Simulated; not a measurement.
Run report: GaIr, single-point calculation

- system: GaIr (2 atoms in the cell)
- method: DFT PBEsol, scalar-relativistic, plane waves, PAW, no spin polarisation

The structure derives from an entry of the Crystallography Open Database. It belongs to a series of runs on one base structure; here: the database's cell and atoms.

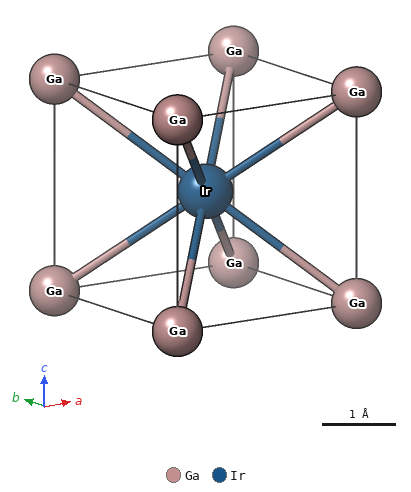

The input geometry (ball-and-stick view of the cell of the calculation, seen at an oblique angle). An atom can appear more than once, as a periodic image. Near neighbours in the periodic cell (some may lie outside the picture): Ga has 8 Ir at 2.60 Å; Ir has 8 Ga at 2.60 Å.

## The input
```yaml
crystal:
  lattice:
    - [3.004, 0.0, 0.0]
    - [0.0, 3.004, 0.0]
    - [0.0, 0.0, 3.004]
  atoms:
    - { symbol: Ga, position: [0.0, 0.0, 0.0] }
    - { symbol: Ir, position: [0.5, 0.5, 0.5] }
basis:
  ecutwfc: 420
kpoints:
  mp_grid: { grid: [14, 14, 14] }
hamiltonian:
  xc: pbesol
scf:
  occupations: { method: gaussian, width: 0.1 }
output:
  forces: true
  stress: true
  eigenvalues: true
  populations: true
```

Hardware: 1 thread of Arm Neoverse V1, 24 GiB of memory available, shared host.

Command:
```bash
dft run input.yaml --threads 1 --pin off --max-ram 2560MiB --backend cpu --events-out ev --progress --plain --runs-dir out
```

## Output
```
Engine: dft, aarch64-unknown-linux-gnu
Pseudopotentials: kind: paw
Pseudopotential: Ga, paw, valence charge 13, recommended cutoff 420 eV (normal), Ga.paw
Pseudopotential: Ir, paw, valence charge 17, recommended cutoff 420 eV (normal), Ir.paw
Functional definition: PBEsol
  exchange = pbesol_x
  correlation = pbesol_c
Crystal: 2 atoms, lattice volume = 27.108 Å³
Basis set: ecut = 420 eV, 515 PW (Γ), exchange–correlation on 48×48×48 points (8 copies of the dense FFT grid, shifted against one another)
Bands: 19, of which v1, the nominal top of the filled ones, is band 15 counted from 1 (14 counted from 0)
Symmetry: 48 space group operations
Space group: Pm-3m (ITA 221), of the structure as read, at distance tolerance 3.0e-5 Å
k-points: 120 of 2744
Non-local potential: Ga, projectors of the file, l = 0: 2, l = 1: 2, l = 2: 3, l = 3: 1
Non-local potential: Ir, projectors of the file, l = 0: 3, l = 1: 2, l = 2: 2, l = 3: 1
PAW form: soft (Blöchl's): semilocal exchange-correlation on the pseudo side does not see the compensation charge
PAW frozen core: Ga, regenerated for the run's functional, and the local potential with it (the file was generated under x = pbe(κ = 0.804, μ = 0.2195149727645171), c = pbe(β = 0.06672455060314922))
PAW frozen core: Ir, regenerated for the run's functional, and the local potential with it (the file was generated under x = pbe(κ = 0.804, μ = 0.2195149727645171), c = pbe(β = 0.06672455060314922))
PAW one-centre angular grid: Ga, 590 points (default); XC on 64 Gauss nodes
PAW one-centre angular grid: Ir, 590 points (default); XC on 64 Gauss nodes
Initial density: superposition of atomic densities (neutral atoms: chi_scale 0, normalization atom), corrected by the library's trained network
Initial wavefunctions: pseudopotential atomic-orbital guess
Functional: x = pbesol(κ = 0.804, μ = 0.12345679012345678), c = pbesol(β = 0.046)
SCF iter   1: F=—  HF=-15543.036331 eV  |F-HF|=—  |Δ(HF+E_count)|=         —  Δρ=8.44e-3  dr2=1.59e-2  ethr=1.77e-3  ⟨swp⟩=4.6  Hψ=9294  notcnv=0
preconditioner: auto → none  [metal: Δε(μ)=0.038 eV  Ē_g=14.557 eV  σ=0.100 eV  W_gap=0.21  n_scr=6 (ndim 8)  ℏωp=33.5 eV  f_vac=0.000  D(μ)=0.45/eV (n_scr^D=0)  sad-step TF]
SCF iter   2: F=—  HF=-15543.034308 eV  |F-HF|=—  |Δ(HF+E_count)|=   2.02e-3  Δρ=4.89e-3  dr2=7.51e-3  ethr=5.31e-5  ⟨swp⟩=1.2  Hψ=3374  notcnv=0
SCF iter   3: F=—  HF=-15543.032907 eV  |F-HF|=—  |Δ(HF+E_count)|=   1.40e-3  Δρ=1.77e-3  dr2=4.31e-4  ethr=2.50e-5  ⟨swp⟩=2.1  Hψ=3511  notcnv=0
SCF iter   4: F=—  HF=-15543.032422 eV  |F-HF|=—  |Δ(HF+E_count)|=   4.85e-4  Δρ=3.99e-4  dr2=2.49e-5  ethr=1.44e-6  ⟨swp⟩=2.0  Hψ=3367  notcnv=0
SCF iter   5: F=—  HF=-15543.032418 eV  |F-HF|=—  |Δ(HF+E_count)|=   3.74e-6  Δρ=6.80e-5  dr2=4.32e-7  ethr=8.29e-8  ⟨swp⟩=2.9  Hψ=3751  notcnv=0
SCF iter   6: F=-15543.032418 eV  HF=-15543.032418 eV  |F-HF|=1.87e-9  |Δ(HF+E_count)|=   3.90e-8  Δρ=6.70e-6  dr2=2.93e-9  ethr=3.33e-10  ⟨swp⟩=5.1  Hψ=10054  notcnv=0
SCF 1 converged in 6 iterations: F = -15543.032418 eV  dr2 = 2.93e-9
  greatest PAW one-centre occupation: 1.000 electrons in one spin orbital (limit 2), on the Ir atom at site 1 (counted from 0), in its partial waves of l = 0
SCF converged after 6 iterations
Free energy (F): -15543.032418 eV
Harris-Foulkes:  -15543.032418 eV  (|F-HF|=1.87e-9)
Internal energy: -15543.030227 eV  (E = F + TS)
E sigma→0 (E₀):  -15543.031322 eV
Entropy (-TS):   -0.002191 eV (-1.096 meV/atom)
Fermi energy:    20.993102 eV
--- Per-component energies (eV) ---
  E_band       = -63.609861
  E_kinetic    = 745.040830
  E_local      = -2600.530125  (includes V_loc(G=0)·N_el)
  E_nonlocal   = 504.036161
  E_hartree    = 1149.021787
  E_xc         = -336.882925
  E_vxc        = -360.360226  (∫ρ·V_xc dr)
  E_paw        = -11040.776255  (= ΣΔE_a)
  E_vpaw       = -649.839367  (= ΣTr[D̂ρ^β])
  E_aug_tail   = -0.000045  (compensation charges beyond the density's cutoff)
  E_ewald      = -3964.067916
  E_core_change = 1.128263  (= ΣΔE_core)
  E_smearing   = -0.002191  (= −TS)
  E_closure    = -0.000000  (closes the sum)
  Σ components = -15543.032418   (vs F -15543.032418, Δ=0.00e0)
--- Forces (eV/Å), atoms counted from 1 ---
  atom   1  Ga     0.00000000     0.00000000     0.00000000
  atom   2  Ir     0.00000000     0.00000000    -0.00000000
  max |Σ_I F_I| component: 4.00e-29 eV/Å
--- Stress (GPa, compression-positive) ---
        3.920456       0.000000       0.000000
        0.000000       3.920456       0.000000
        0.000000       0.000000       3.920456
  P = ⅓ Tr σ = 3.9205 GPa (39.205 kbar)
--- Band table (eV; the first three rows and the last of 120) ---
  k-point 0: bands = ["-71.6088", "-28.4561", "-28.4561", "-28.4561", "5.3485", "5.3485", "5.6175", "5.6175", "5.6175", "7.8989", "15.6790", "15.6790", "19.4853", "19.4853", "19.4853", "24.7445", "24.7445", "24.7445", "30.4186"]
  k-point 1: bands = ["-71.6085", "-28.4637", "-28.4554", "-28.4554", "5.3521", "5.3613", "5.6150", "5.6150", "5.6191", "8.0028", "15.6941", "15.7076", "19.3121", "19.3121", "19.4875", "24.1740", "25.0189", "25.0189", "30.8544"]
  k-point 2: bands = ["-71.6078", "-28.4853", "-28.4537", "-28.4537", "5.3620", "5.3967", "5.6079", "5.6079", "5.6237", "8.3113", "15.7373", "15.7540", "18.8908", "18.8908", "19.4938", "23.0012", "25.7454", "25.7454", "31.4706"]
  k-point 119: bands = ["-71.5930", "-28.5772", "-28.5772", "-28.5772", "5.4620", "5.4620", "5.4620", "5.7831", "5.7831", "14.1413", "14.1413", "14.1413", "19.2633", "20.8882", "20.8882", "24.4252", "24.4252", "24.4252", "27.3635"]
--- Löwdin populations: 2 sites ---
  site symbol       q [e]
     0     Ga     13.3060
     1     Ir     16.5735
  spilling = 0.004016 (of n_electrons = 30.000000)
```

## File populations.tsv
```
# site	symbol	l	j	q
# orbitals = lowdin
# n_electrons = 30.000000
# spilling = 0.004016
0	Ga	0_4S	-	1.060283
0	Ga	1_4P	-	2.257996
0	Ga	2_3D	-	9.987754
1	Ir	0_5S	-	1.958606
1	Ir	0_6S	-	0.518429
1	Ir	1_5P	-	5.982066
1	Ir	2_5D	-	8.114385
```

## Key numbers

| quantity | value |
| --- | --- |
| outcome | converged |
| space group (tolerance 0.01 Å) | Pm-3m (221) |
| electrons treated | 30 |
| free energy | −15543.0324 eV |
| Fermi energy | 20.993 eV |
| gap on the k-point mesh | none (metallic) |
| pressure | 3.92 GPa |
| largest force (length of the vector) | under 0.001 eV/Å |
| wall time | 5.2 s |
| peak memory | 0.34 GiB |

## Remarks

Spin–orbit coupling is left out, which matters for Ir.
